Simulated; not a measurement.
## Single-point calculation of C$_{4}$H$_{11}$Ga

C$_{4}$H$_{11}$Ga, computed with RHF/6-31G.

The geometry comes from this level: PBE-D4/def2-SVP.

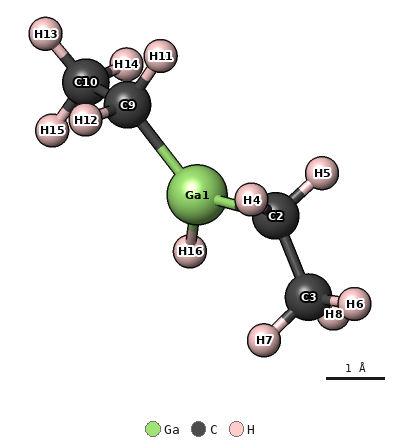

Fig. 1: The structure as given in the input (ball-and-stick view, seen at a tilt; atoms are numbered from 1 in the order of the input). Sticks mark near contacts.

Input
```yaml
crystal:
  periodic: [false, false, false]
  atoms:
    - {symbol: Ga, position_ang: [-0.208195, -0.367734, 0.003952]}
    - {symbol: C, position_ang: [1.750122, -0.356559, 0.378780]}
    - {symbol: C, position_ang: [2.308871, -1.596318, 1.088326]}
    - {symbol: H, position_ang: [1.992391, 0.574584, 0.937700]}
    - {symbol: H, position_ang: [2.238339, -0.221509, -0.615151]}
    - {symbol: H, position_ang: [3.413222, -1.552762, 1.211066]}
    - {symbol: H, position_ang: [1.876743, -1.720747, 2.103322]}
    - {symbol: H, position_ang: [2.078947, -2.528702, 0.531063]}
    - {symbol: C, position_ang: [-1.196385, 1.311574, -0.419083]}
    - {symbol: C, position_ang: [-2.578386, 1.138523, -1.061270]}
    - {symbol: H, position_ang: [-0.536390, 1.954054, -1.043571]}
    - {symbol: H, position_ang: [-1.280260, 1.856552, 0.550604]}
    - {symbol: H, position_ang: [-3.098067, 2.109221, -1.216888]}
    - {symbol: H, position_ang: [-2.513450, 0.645104, -2.053586]}
    - {symbol: H, position_ang: [-3.246147, 0.507141, -0.438227]}
    - {symbol: H, position_ang: [-1.001357, -1.752421, 0.042952]}
basis:
  gaussian: {orbitals: 6-31G}
hamiltonian: {xc: hf}
scf: {omitted_lower_state_checks: [starts]}
output: {orbitals: {seedname: orbitals}}
```

Machine: 2 CPU threads, shared host.

Command:
```bash
dft run in.yaml --threads 2 --pin off --events-out ev --progress --plain --max-ram 32768MiB --backend cpu
```

Log
```
Functional definition: HF
  name "HF"
  cite "Fock, Z. Phys. 61, 126 (1930) doi:10.1007/BF01340294"
  parent pbe
  exchange = exact_x
  correlation = 0
these checks for a lower state are left out or cut short: starts
1110 factors; integrals over basis functions are off by at most 5.3e-4 eV
mean field evaluation 1: about -56616.6084 eV, gradient 3.0e1 eV
mean field evaluation 2: about -56616.6050 eV, gradient 3.0e1 eV
mean field evaluation 4: about -56619.2082 eV, gradient 3.1e0 eV
mean field evaluation 8: about -56619.2369 eV, gradient 1.0e-4 eV
mean field -56619.23688310 eV, -2080.7185775569 hartree, gradient 1.5e-5 eV, S^2 0.000000; 0 other end points of the search recorded, 0 dependent functions left out
reference -56619.23688310 eV, -2080.7185775569 hartree; 33, 33 occupied and 54, 54 virtual orbitals, 1110 factors
Total energy: -56619.23688310 eV, -2080.7185775569 hartree
Checks for a lower state left out: starts
```

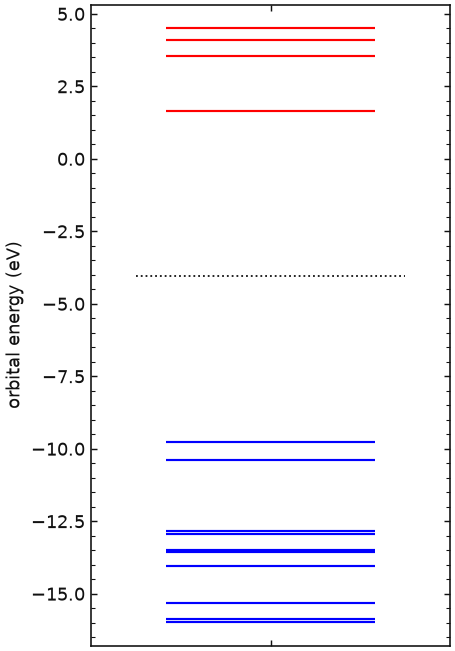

Fig. 2: Orbital energies near the frontier; the dotted line parts filled from empty levels, and levels within 0.02 eV of each other stand side by side. Highest filled −9.75 eV, lowest empty 1.66 eV, 11.41 eV apart.

Results in brief

| quantity | value |
| --- | --- |
| outcome | converged |
| total energy | −56619.2369 eV |
| SCF solution under orbital rotations | stable |
| HOMO | −9.75 eV |
| LUMO | 1.66 eV |
| wall time | 0.95 s (CPU time 1.7 s) |
| peak memory | 0.51 GiB |

Hardware: 2 threads of AMD EPYC 7R13. The machine was shared, and the program was a development build.
